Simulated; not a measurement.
# Phonon dispersion of TiTe₂

TiTe₂ (space group P3̄m1, No. 164), with a = 3.780 Å and c = 6.770 Å. Frequencies computed with PBE from force constants that density-functional perturbation theory gave on 3 × 3 × 2 wavevectors, at the computed lattice constants. The density of states is smoothed a little.

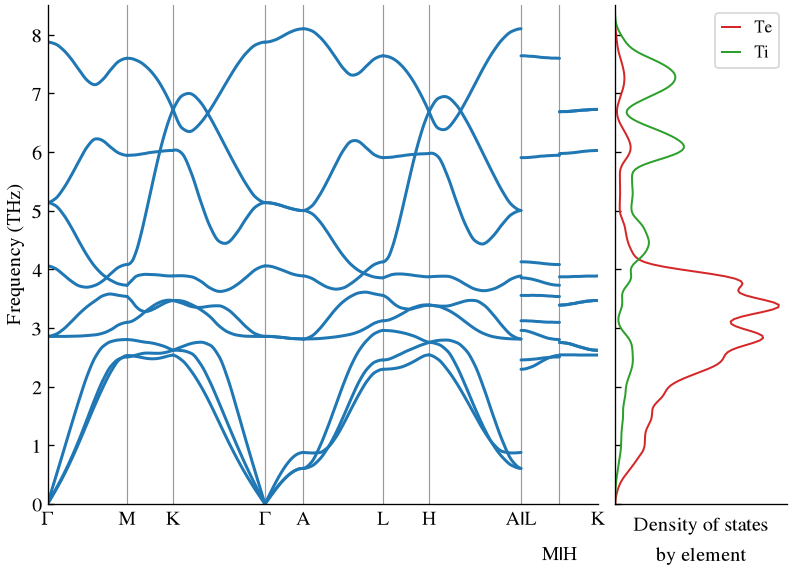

On the lines shown the spectrum ends at 8.10 THz, at A. In the lowest 30 % of the frequency range Te has 83 % of the density of states, in the highest quarter Ti has 85 %. Along Γ–A, for example, the two lowest branches coincide: they are the transverse acoustic pair, which reaches 0.61 THz at A. At 300 K the thermal energy kT corresponds to 6.25 THz; the harmonic heat capacity then reaches 96 % of the classical 3R per mole of atoms. The zero-point energy comes to 23.8 meV per atom.

Its layers are held together partly by dispersion forces, which PBE leaves out, so spacings and soft modes between them are uncertain.

Cost of the run (DFPT phonons and electron-phonon coupling, PBE, TiTe2, 3 atoms, k-mesh 9×9×4, cutoff 420 eV, q-mesh 3×3×2, dense mesh 12×12×8): 13 min of wall time on 4 threads of Arm Neoverse V1, shared host.
